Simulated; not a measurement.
Consider CdTe.

```
Cd Te
1.0
     6.35680    0.00000    0.00000
     0.00000    6.35680    0.00000
     0.00000    0.00000    6.35680
Cd Te
4 4
Direct
  0.50000 0.00000 0.50000
  0.50000 0.50000 0.00000
  0.00000 0.50000 0.50000
  0.00000 0.00000 0.00000
  0.25000 0.25000 0.75000
  0.25000 0.75000 0.25000
  0.75000 0.75000 0.75000
  0.75000 0.25000 0.25000
```

Space group F-43m; changed on purpose from its base cell (mode 4 frozen in at +0.000 Å, equal normal strain along x, y and z -0.0083).

Computed with DFT LDA, scalar-relativistic, plane waves, PAW.

Question: What can the converged valence pseudo-density and electron localisation function tell about the bonding?

Answer: Cd–Te (2.75 Å): ρ is about 0.38 e/Å³ halfway; the ELF is about 0.50 at the midpoint and 0.20 at its lowest between the atoms.

Question: Does the calculation give a band gap?

Answer: It is gapped, with a Kohn–Sham gap of 0.69 eV on the k-point mesh, an upper bound to the gap of this method.

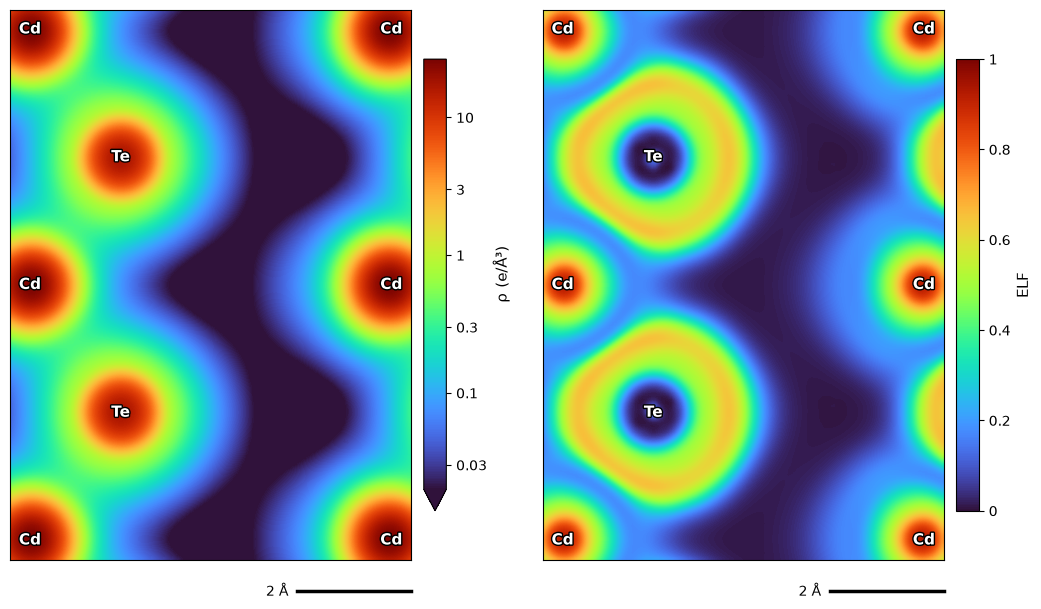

Computed valence pseudo-density and electron localisation function on the (101) plane of the conventional cell, in this order. 

Run time: the LDA single point behind this (4 atoms in its input) took 35 s (wall time) on one thread of Arm Neoverse N1, with a peak memory of 0.38 GiB. Launch command: `dft run input.yaml --threads 1 --pin off --max-ram 2048MiB --backend cpu --events-out ev --progress --plain --runs-dir out`. The host was shared with other jobs. The program was a development build.
